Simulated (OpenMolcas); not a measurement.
Multiconfigurational calculation, with input and output: Cu³⁺

- system: Cu³⁺, among 6 point charges of −2 e at 1.95 Å, tetragonal octahedron (D4h), axial distortion 1.07, whose field is part of the energies.
- method: state-averaged CASSCF, active space 8 electrons in the shell 3d, basis ANO-RCC-VDZP, DKH2 scalar Hamiltonian, spin-orbit coupling by RASSI with atomic mean-field integrals (OpenMolcas)

## Input file
```
&GATEWAY
Coord
1

Cu 0.0 0.0 0.0
Basis=ANO-RCC-VDZP
Group=XYZ
NoMove
AngMom=0.0 0.0 0.0
AMFI
XField
3 Angstrom 0
1.950000 0.000000 0.000000 -2.000000
0.000000 1.950000 0.000000 -2.000000
0.000000 0.000000 2.086500 -2.000000
&SEWARD
&RASSCF
FileOrb=start.orb
Symmetry=1
Spin=3
nActEl=8 0 0
Inactive=3 6
Ras2=5 0
CIRoot=10 10 1
SDav=10
CIMx=300
Iter=120 100
PrWF=0.3
OrbListing=Nothing
MaxOrb=0
>>> COPY $Project.JobIph JOB001
&RASSCF
FileOrb=start.orb
Symmetry=1
Spin=1
nActEl=8 0 0
Inactive=3 6
Ras2=5 0
CIRoot=15 15 1
SDav=15
CIMx=300
Iter=120 100
PrWF=0.3
OrbListing=Nothing
MaxOrb=0
>>> COPY $Project.JobIph JOB002
&RASSI
NrOfJobIphs=2 10 15
1 2 3 4 5 6 7 8 9 10
1 2 3 4 5 6 7 8 9 10 11 12 13 14 15
IphNames
JOB001
JOB002
EJob
SpinOrbit
DIPRint=1.0
SOCoupling=1000.0
Subsets=2
Property=9
'ANGMOM' 1 'ANGMOM' 2 'ANGMOM' 3 'MLTPL  1' 1 'MLTPL  1' 2 'MLTPL  1' 3
'AMFI' 1 'AMFI' 2 'AMFI' 3
SOProperty=3
'ANGMOM' 1 'ANGMOM' 2 'ANGMOM' 3
```

The file start.orb holds starting orbitals from an earlier step. A driver script formed the levels outside the program, from RASSI's spin-orbit matrix and the active-space energies, averaged over the components of each term or state.

Launched with:
```bash
OMP_NUM_THREADS=1 MOLCAS_MEM=1689 MOLCAS_PROJECT=a pymolcas a.inp > a.log  # once for each step of the input, in one work folder
```

## The program's output (extracts)
```
--- SEWARD ---
Basis set label: CU.ANO-RCC...5S4P2D1F.

      Electronic valence basis set:
      ------------------
      Associated Effective Charge  29.000000 au
      Associated Actual Charge     29.000000 au
      Nuclear Model: Point charge

      Shell  nPrim  nBasis  Cartesian Spherical Contaminant
         s      21       5        X
         p      15       4        X
         d      10       2                 X
         f       6       1                 X
                  Relativistic Douglas-Kroll-Hess integrals:
                    - DKH order of Hamiltonian: 2
                    - DKH order of Properties : 0
                  Atomic mean-field integrals
--- RASSCF ---
Wave function specifications:
      -----------------------------

      Number of closed shell electrons          18
      Number of electrons in active shells       8
      Max number of holes in RAS1 space          0
      Max nr of electrons in RAS3 space          0
      Number of inactive orbitals                9
      Number of active orbitals                  5
      Number of secondary orbitals              20
      Spin quantum number                      1.0
      State symmetry                             1
Orbital specifications:
      -----------------------

      Symmetry species                           1   2
                                                ag  au
      Frozen orbitals                            0   0
      Inactive orbitals                          3   6
      Active orbitals                            5   0
      RAS1 orbitals                              0   0
      RAS2 orbitals                              5   0
      RAS3 orbitals                              0   0
      Secondary orbitals                         7  13
      Deleted orbitals                           0   0
      Number of basis functions                 15  19
      Number of CSFs                            10
      Number of root(s) required                10
      Iter CI   SX   CI       RASSCF       Energy    max ROT     max BLB   max BLB  Level Ln srch  Step   QN
          iter iter root      energy       change     param      element    value   shift minimum  type update
 Nr of preliminary CI iterations:   1
      Total energies have been shifted. Add                -1000.00 au
        1   1    6    0  -660.02953484    0.00E+00   1.53E-01*   8  15 1  7.88E-01*  0.00   0.00    SX    NO
        2   1    7    0  -660.33255570   -3.03E-01*  7.75E-02    6  12 2  4.86E-01*  0.17   0.00    SX    NO
        3   1    7    0  -660.39227170   -5.97E-02* -5.84E-02    5  11 2 -2.59E-01*  0.00   0.00    SX    NO
        4   1    7    0  -660.41206514   -1.98E-02*  4.61E-02    6  12 2  2.08E-01*  0.06   0.00    SX    NO
        5   1    6    0  -660.42283328   -1.08E-02*  1.86E-02    4  10 2 -1.63E-01*  0.00   0.56    LS   YES
        6   1    5    0  -660.44122019   -1.84E-02* -1.99E-03    8  15 1  1.32E-02*  0.00   1.09    QN   YES
        7   1    5    0  -660.44135512   -1.35E-04*  7.42E-05    6  12 2  6.09E-04*  0.00   0.97    QN   YES
        8   1    4    0  -660.44135531   -1.92E-07* -2.11E-05    8  15 1  4.81E-05   0.00   1.07    QN   YES
        9   1    3    0  -660.44135532   -3.30E-09  -3.86E-06    8  15 1  1.04E-05   0.00   1.15    QN   YES
      Convergence after  9 iterations
       10   1    3    0  -660.44135532   -8.32E-11  -3.86E-06    4  10 2 -9.95E-07   0.00   1.15    QN   YES
      Natural orbitals and occupation numbers for root  1
      sym 1:   1.000000   2.000000   1.000000   2.000000   2.000000
      Natural orbitals and occupation numbers for root  2
      sym 1:   2.000000   1.835712   1.835712   1.164288   1.164288
      Natural orbitals and occupation numbers for root  3
      sym 1:   2.000000   1.164288   1.835712   1.835712   1.164288
::    RASSCF root number  1 Total energy:  -1660.48695937
::    RASSCF root number  2 Total energy:  -1660.47513694
::    RASSCF root number  3 Total energy:  -1660.47513694
::    RASSCF root number  4 Total energy:  -1660.47288446
::    RASSCF root number  5 Total energy:  -1660.46394525
::    RASSCF root number  6 Total energy:  -1660.46394525
::    RASSCF root number  7 Total energy:  -1660.46344980
::    RASSCF root number  8 Total energy:  -1660.37612120
::    RASSCF root number  9 Total energy:  -1660.36798699
::    RASSCF root number 10 Total energy:  -1660.36798699
--- RASSCF ---
Wave function specifications:
      -----------------------------

      Number of closed shell electrons          18
      Number of electrons in active shells       8
      Max number of holes in RAS1 space          0
      Max nr of electrons in RAS3 space          0
      Number of inactive orbitals                9
      Number of active orbitals                  5
      Number of secondary orbitals              20
      Spin quantum number                      0.0
      State symmetry                             1
Orbital specifications:
      -----------------------

      Symmetry species                           1   2
                                                ag  au
      Frozen orbitals                            0   0
      Inactive orbitals                          3   6
      Active orbitals                            5   0
      RAS1 orbitals                              0   0
      RAS2 orbitals                              5   0
      RAS3 orbitals                              0   0
      Secondary orbitals                         7  13
      Deleted orbitals                           0   0
      Number of basis functions                 15  19
      Number of CSFs                            15
      Number of root(s) required                15
      Iter CI   SX   CI       RASSCF       Energy    max ROT     max BLB   max BLB  Level Ln srch  Step   QN
          iter iter root      energy       change     param      element    value   shift minimum  type update
 Nr of preliminary CI iterations:   1
      Total energies have been shifted. Add                -1000.00 au
        1   1    5    0  -660.34468559    0.00E+00   2.50E-03    6  13 1 -9.82E-03*  0.00   0.00    SX    NO
        2   1    6    0  -660.34476319   -7.76E-05*  1.56E-03    5  11 2 -1.10E-02*  0.00   0.00    SX    NO
        3   1    6    0  -660.34478236   -1.92E-05* -1.40E-03    5  11 2  7.80E-03*  0.00   0.00    SX    NO
        4   1    6    0  -660.34479520   -1.28E-05* -1.17E-03    6  10 2 -6.85E-03*  0.00   0.00    SX    NO
        5   1    6    0  -660.34480453   -9.33E-06* -5.37E-04    6  10 2  5.78E-03*  0.00   0.54    LS   YES
        6   1    3    0  -660.34482847   -2.39E-05* -2.78E-06    6  13 1 -1.70E-05   0.00   1.00    QN   YES
        7   1    3    0  -660.34482847   -4.19E-10  -2.82E-07    6  10 2 -2.43E-06   0.00   1.05    QN   YES
      Convergence after  7 iterations
        8   1    3    0  -660.34482847   -5.46E-12  -2.82E-07    5  11 2 -3.05E-07   0.00   1.05    QN   YES
      Natural orbitals and occupation numbers for root  1
      sym 1:   1.712638   1.077913   1.902397   1.902397   1.404655
      Natural orbitals and occupation numbers for root  2
      sym 1:   2.000000   1.206394   1.793606   1.793606   1.206394
      Natural orbitals and occupation numbers for root  3
      sym 1:   1.576206   1.423794   1.423794   1.576206   2.000000
::    RASSCF root number  1 Total energy:  -1660.39701713
::    RASSCF root number  2 Total energy:  -1660.39399533
::    RASSCF root number  3 Total energy:  -1660.38789973
::    RASSCF root number  4 Total energy:  -1660.38789973
::    RASSCF root number  5 Total energy:  -1660.38438485
::    RASSCF root number  6 Total energy:  -1660.35264229
::    RASSCF root number  7 Total energy:  -1660.35133538
::    RASSCF root number  8 Total energy:  -1660.34159019
::    RASSCF root number  9 Total energy:  -1660.34159019
::    RASSCF root number 10 Total energy:  -1660.33795030
::    RASSCF root number 11 Total energy:  -1660.33717470
::    RASSCF root number 12 Total energy:  -1660.33671312
::    RASSCF root number 13 Total energy:  -1660.33671312
::    RASSCF root number 14 Total energy:  -1660.33416313
::    RASSCF root number 15 Total energy:  -1660.15135785
--- RASSI ---
SPIN-FREE ENERGIES:
  (Shifted by EMIN (a.u.) =      -1660.4869593680)

 SF State       Relative EMIN(au)   Rel lowest level(eV)    D:o, cm**(-1)      L_eff

     1             0.0000000000        0.0000000000              0.0000         3.0
     2             0.0118224327        0.3217047835           2594.7241         3.0
     3             0.0118224327        0.3217047835           2594.7241         3.0
     4             0.0140749065        0.3829977159           3089.0849         3.0
     5             0.0230141205        0.6262461218           5051.0156         3.0
     6             0.0230141205        0.6262461218           5051.0156         3.0
     7             0.0235095727        0.6397280632           5159.7548         3.0
    11             0.0899422370        2.4474529516          19740.0393         2.1
    12             0.0929640391        2.5296803740          20403.2482         2.2
    13             0.0990596333        2.6955499432          21741.0765         2.0
    14             0.0990596333        2.6955499432          21741.0765         2.0
    15             0.1025745187        2.7911948486          22512.5047         2.1
     8             0.1108381682        3.0160602055          24326.1661         1.0
    10             0.1189723738        3.2374032163          26111.4179         1.0
     9             0.1189723738        3.2374032163          26111.4179         1.0
    16             0.1343170789        3.6549539138          29479.1914         4.0
    17             0.1356239878        3.6905167173          29766.0247         3.9
    18             0.1453691750        3.9556967689          31904.8461         4.0
    19             0.1453691750        3.9556967689          31904.8461         4.0
    20             0.1490090679        4.0547432998          32703.7102         4.0
    21             0.1497846686        4.0758484708          32873.9349         3.9
    22             0.1502462509        4.0884087652          32975.2405         4.0
    23             0.1502462509        4.0884087652          32975.2405         4.0
    24             0.1527962427        4.1577975763          33534.8990         4.0
    25             0.3356015170        9.1321825047          73656.0192         0.1
     Dipole printing threshold changed to   1.00000000E+00
Eigenvalues of complex Hamiltonian:
   -----------------------------------
  (Shifted by EMIN (a.u.) =      -1660.4869593680)

 SO State       Relative EMIN(au)   Rel lowest level(eV)    D:o, cm**(-1)     J-value

     1            -0.0025346090        0.0000000000              0.0000         2.9
     2            -0.0025346090        0.0000000000              0.0000         2.9
     3            -0.0025279634        0.0001808356              1.4585         3.2
     4             0.0069682497        0.2585859561           2085.6364         2.3
     5             0.0077014876        0.2785383783           2246.5635         1.9
     6             0.0098480163        0.3369483981           2717.6721         3.4
     7             0.0106748123        0.3594466651           2899.1329         3.2
     8             0.0106748123        0.3594466651           2899.1329         3.2
     9             0.0142003402        0.4553811658           3672.8968         2.3
    10             0.0142003402        0.4553811658           3672.8968         2.3
    11             0.0147002076        0.4689832511           3782.6050         2.4
    12             0.0150012164        0.4771741161           3848.6688         2.1
    13             0.0166655380        0.5224626153           4213.9452         3.5
    14             0.0212122893        0.6461860210           5211.8417         2.7
    15             0.0212122893        0.6461860210           5211.8417         2.7
    16             0.0227069265        0.6868571718           5539.8767         2.8
    17             0.0260205974        0.7770267488           6267.1434         1.9
    18             0.0278084623        0.8256770309           6659.5344         1.4
    19             0.0280495818        0.8322382264           6712.4540         2.1
    20             0.0280495818        0.8322382264           6712.4540         2.1
    21             0.0293365273        0.8672577983           6994.9059         2.0
    22             0.0892312298        2.4970756823          20140.2736         2.0
    23             0.0922668029        2.5796778346          20806.5049         1.2
    24             0.0968991950        2.7057316459          21823.1975         1.8
    25             0.0968991950        2.7057316459          21823.1975         1.8
    26             0.1005528733        2.8051532966          22625.0872         1.1
    27             0.1112698444        3.0967769373          24977.1905         1.8
    28             0.1124496578        3.1288812948          25236.1296         1.5
    29             0.1124496578        3.1288812948          25236.1296         1.5
    30             0.1181372449        3.2836484243          26484.4106         1.0
    31             0.1193098616        3.3155569489          26741.7702         1.0
    32             0.1200470526        3.3356169394          26903.5650         1.2
    33             0.1200470526        3.3356169394          26903.5650         1.2
    34             0.1211198181        3.3648083754          27139.0098         1.0
    35             0.1216045351        3.3779981981          27245.3929         0.6
    36             0.1344683645        3.7280408284          30068.6771         1.6
    37             0.1358573001        3.7658356915          30373.5132         1.8
    38             0.1455299821        4.0290427774          32496.4215         3.2
    39             0.1455299821        4.0290427774          32496.4215         3.2
    40             0.1491542443        4.1276639739          33291.8551         3.9
    41             0.1500012163        4.1507112576          33477.7440         3.4
Weights of the five most important spin-orbit-free states for each spin-orbit state.

 SO State  Total energy (au)           Spin-free states, spin, and weights
 -------------------------------------------------------------------------------------------------------
    1        -0.002535       1 1.0  0.8615    3 1.0  0.0733    4 1.0  0.0578    2 1.0  0.0050    7 1.0  0.0015
    2        -0.002535       1 1.0  0.8615    2 1.0  0.0733    4 1.0  0.0578    3 1.0  0.0050    7 1.0  0.0015
    3        -0.002528       1 1.0  0.8653    3 1.0  0.0621    2 1.0  0.0621    6 1.0  0.0048    5 1.0  0.0048
    4         0.006968       2 1.0  0.4559    3 1.0  0.4559    7 1.0  0.0465    5 1.0  0.0201    6 1.0  0.0201
    5         0.007701       3 1.0  0.4529    2 1.0  0.4529    5 1.0  0.0466    6 1.0  0.0466   16 0.0  0.0010
    6         0.009848       4 1.0  0.5379    2 1.0  0.1307    3 1.0  0.1307    5 1.0  0.0994    6 1.0  0.0994
    7         0.010675       2 1.0  0.5086    4 1.0  0.2868    7 1.0  0.0835    5 1.0  0.0477    3 1.0  0.0332
    8         0.010675       3 1.0  0.5086    4 1.0  0.2868    7 1.0  0.0835    6 1.0  0.0477    2 1.0  0.0332
    9         0.014200       4 1.0  0.4638    3 1.0  0.1566    2 1.0  0.1474    1 1.0  0.1207    6 1.0  0.0540
   10         0.014200       4 1.0  0.4638    2 1.0  0.1566    3 1.0  0.1474    1 1.0  0.1207    5 1.0  0.0540
   11         0.014700       3 1.0  0.3366    2 1.0  0.3366    4 1.0  0.3266   12 0.0  0.0001   21 0.0  0.0000
   12         0.015001       3 1.0  0.3773    2 1.0  0.3773    1 1.0  0.1321    6 1.0  0.0553    5 1.0  0.0553
```

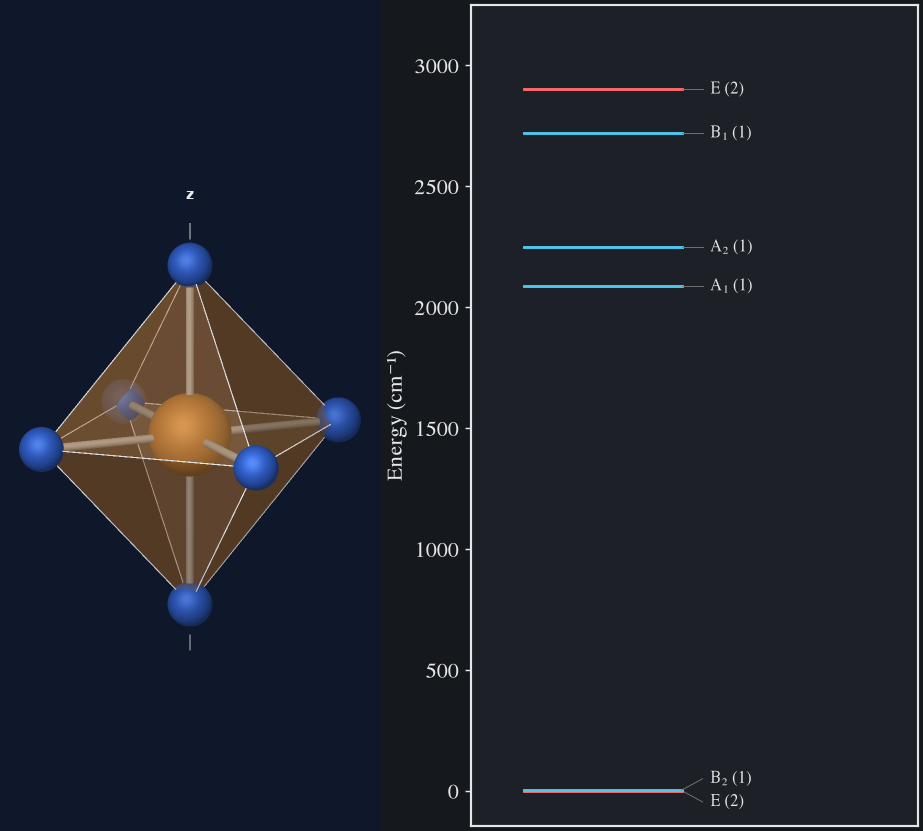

Figure 1. Cu³⁺ (3d⁸) among 6 point charges of −2 e at 1.95 Å, arranged as: tetragonal octahedron (D4h), axial distortion 1.07, with its levels. Labels give the representation in O, Td, D4 or D3 as the site allows (double group for half-integer spin) where it could be assigned and, in brackets, the degeneracy; spin-free states, where drawn, share the zero of the spin-orbit levels. The ground level is E, doubly degenerate, 100 % from states of spin multiplicity 3. Its principal g values are 0.00, 0.00 and 5.67, easy-axis. The next level lies at 1.5 cm⁻¹ (B₂).

## Results in brief

- outcome: converged
- energy of the lowest spin-free term: −1660.48696 hartree
- energy of the lowest spin-orbit level: −1660.48949 hartree
- largest spread among components of a term: 0.0 cm⁻¹
- hardware: 1 thread of Arm Neoverse V2, 24 GiB of memory available, shared host
- wall time: 4.4 s

## Remarks

Without dynamic correlation the splittings between terms come out too large, often by 20 to 50 %. Caveats: point charges lack covalency, field too small at true ligand charges.
